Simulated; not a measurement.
## CuN2H6Cl2 (charge +1): single-point calculation

- system: CuN2H6Cl2 (cis-Cu(NH3)2Cl2), charge +1, multiplicity 3
- method: UKS PBE-D4/def2-TZVP

The geometry comes from this level: r2SCAN-D4/def2-SVP.

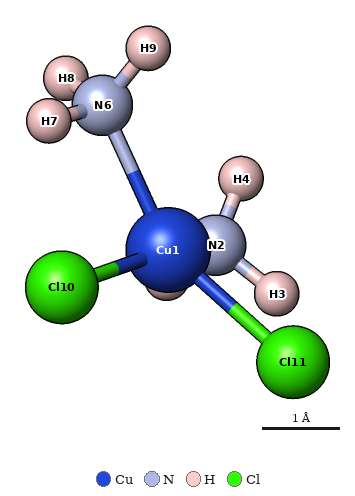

Figure 1. The structure (ball-and-stick view, seen at a tilt; atoms are numbered from 1 in the order of the input). Sticks mark near contacts. Bond lengths as drawn: Cl–Cu 2.23 Å, Cu–N 2.08 Å and H–N 1.02 to 1.03 Å.

### Input
```yaml
crystal:
  periodic: [false, false, false]
  atoms:
    - {symbol: Cu, position_ang: [-0.606914, -0.602407, 0.002092]}
    - {symbol: N, position_ang: [1.460515, -0.697740, -0.241838]}
    - {symbol: H, position_ang: [1.565880, -1.652631, 0.126306]}
    - {symbol: H, position_ang: [2.074599, -0.073054, 0.283239]}
    - {symbol: H, position_ang: [1.781160, -0.702571, -1.212321]}
    - {symbol: N, position_ang: [-0.685716, 1.466553, 0.238870]}
    - {symbol: H, position_ang: [-1.638586, 1.578854, -0.132422]}
    - {symbol: H, position_ang: [-0.054192, 2.075094, -0.284470]}
    - {symbol: H, position_ang: [-0.691895, 1.788431, 1.208942]}
    - {symbol: Cl, position_ang: [-2.716938, -0.469719, -0.692830]}
    - {symbol: Cl, position_ang: [-0.487902, -2.710810, 0.704433]}
basis:
  gaussian: {orbitals: def2-TZVP, initial_orbitals: start.molden}
total_charge: 1
magnetization: {spin_polarized: true, initial_magnetization: 2}
hamiltonian: {xc: pbe, dispersion: d4}
scf: {omitted_lower_state_checks: [starts]}
output: {orbitals: {seedname: orbitals}}
```

Run on 4 threads of Arm Neoverse V2, 23 GiB of memory available, shared host.

Command:
```bash
dft run in.yaml --threads 4 --pin off --events-out ev --progress --plain --max-ram 4787MiB
```

### Output
```
Functional definition: PBE
  name "PBE"
  cite "Perdew, Burke & Ernzerhof, Phys. Rev. Lett. 77, 3865 (1996) doi:10.1103/PhysRevLett.77.3865"
  parent pbe
  parameter kappa = 0.804
  parameter beta = 0.06672455060314922
  exchange = pbe_x(kappa = kappa, mu = beta*pi^2/3)
  correlation = pbe_c(beta = beta)
these checks for a lower state are left out or cut short: starts
1539 factors; their error is unknown
mean field evaluation 1: about -72740.0057 eV, gradient 1.1e1 eV
mean field evaluation 2: about -72740.3256 eV, gradient 6.0e-1 eV
mean field evaluation 4: about -72740.3727 eV, gradient 3.3e-2 eV
mean field evaluation 8: about -72740.4540 eV, gradient 1.2e0 eV
mean field evaluation 16: about -72740.4775 eV, gradient 2.2e-5 eV
mean field -72740.47749012 eV, -2673.1632424952 hartree, gradient 5.3e-6 eV, S^2 2.003301; 0 other end points of the search recorded, 0 dependent functions left out
reference -72740.47753395 eV, -2673.1632441062 hartree; 42, 40 occupied and 175, 177 virtual orbitals, 1539 factors
Total energy: -72740.73137354 eV, -2673.1725725389 hartree
Checks for a lower state left out: starts
```

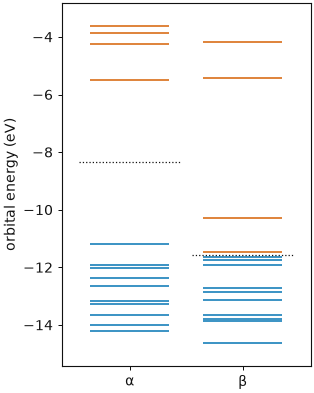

Figure 2. Orbital energies near the frontier for α and β spins; the dotted line parts filled from empty levels, and levels within 0.02 eV of each other stand side by side. α: highest filled −11.18 eV, lowest empty −5.50 eV, 5.68 eV apart; β: highest filled −11.65 eV, lowest empty −11.48 eV, 0.17 eV apart.

### Results in brief

- outcome: converged
- total energy: −72740.7314 eV
- mean-field energy: −72740.4775 eV
- dispersion energy: −0.2538 eV
- ⟨S²⟩: 2.003
- SCF solution under orbital rotations: stable
- HOMO (either spin): −11.18 eV
- LUMO (either spin): −11.48 eV
- wall time: 11 s (CPU time 41 s)
- peak memory: 0.46 GiB
